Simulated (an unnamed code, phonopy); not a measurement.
# KI: free energy at 0 K against volume, fitted and tested on a withheld row

System: KI, 1 K and 1 I in the cell, space group Fm-3m. From the study “Quasi-harmonic thermodynamics of KI (Fm-3m)”.

Method: DFT LDA, scalar-relativistic, plane waves, PAW (unnamed code).

Computed values, one withheld:

| volume (Å³/atom) | free energy at 0 K (meV/atom) |
| --- | --- |
| 39.62 | 1.02 |
| 40.217 | ? |
| 41.166 | 2.80 |
| 41.962 | 5.68 |
| 42.773 | 9.78 |

Q: Choose a law, fit it, and give the withheld free energy at 0 K (volume = 40.217 Å³/atom).

**Law.** Energy against volume follows the Birch–Murnaghan form, which is a polynomial in the Eulerian strain: second order (which fixes B′ at 4), a parabola in t = (V/41.166)^(−2/3) − 1. In symbols, E = c0 + c1 t + c2 t², with free energy at 0 K in meV/atom.

**Fit.** Least squares on 4 rows gives c0 = 2.8061, c1 = -174.272 and c2 = 4067.32.

| volume (Å³/atom) | t | computed | fit | computed − fit |
| --- | --- | --- | --- | --- |
| 39.62 | 0.025847 | 1.02 | 1.019 | 0.001 |
| 41.166 | 0 | 2.80 | 2.806 | -0.006 |
| 41.962 | -0.012687 | 5.68 | 5.672 | 0.008 |
| 42.773 | -0.025206 | 9.78 | 9.783 | -0.003 |

The slope vanishes at t = 0.02142, so the minimum lies at V = 41.166 × (1 + t)^(−3/2) = 39.88 Å³/atom. There B = V d²E/dV² = (4/9)(1 + t)² (d²E/dt²) / V = 15.2 GPa.

**Prediction.** At volume = 40.217 Å³/atom, t = 0.01567, so the law predicts 1.074 meV/atom. The computed value is 1.06 meV/atom, 0.014 below the prediction. The row lies between fitted rows, so this is an interpolation.

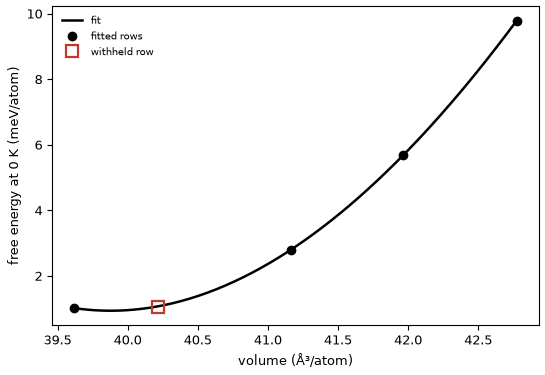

The rows, the fitted law and the withheld row.

Measured cost of this study's runs, whether or not they are used above (unnamed code, LDA, KI, 2 atoms), all on 4 threads of Arm Neoverse V2, shared host:

| run | k-mesh | cutoff | q-mesh | runs | wall time |
| --- | --- | --- | --- | --- | --- |
| SCF | 4×4×4 | 420 eV | – | 1 | 0.37 s |
| cell relaxation | 6×6×6 | 420 eV | – | 2 | 0.94 to 2.4 s each |
| cell relaxation | 8×8×8 | 420 eV | – | 1 | 2.5 s |
| cell relaxation | 8×8×8 | 550 eV | – | 1 | 1.8 s |
| DFPT phonons and thermal expansion | 8×8×8 | 550 eV | 4×4×4 | 1 | 26 min |

[Hosts, paths, dates, database ids (printed as entryN), source tags and the programs' standing remarks are cut or masked in the printed files.]

[A step with changed settings may run another functional than the one named; its input shows which.]
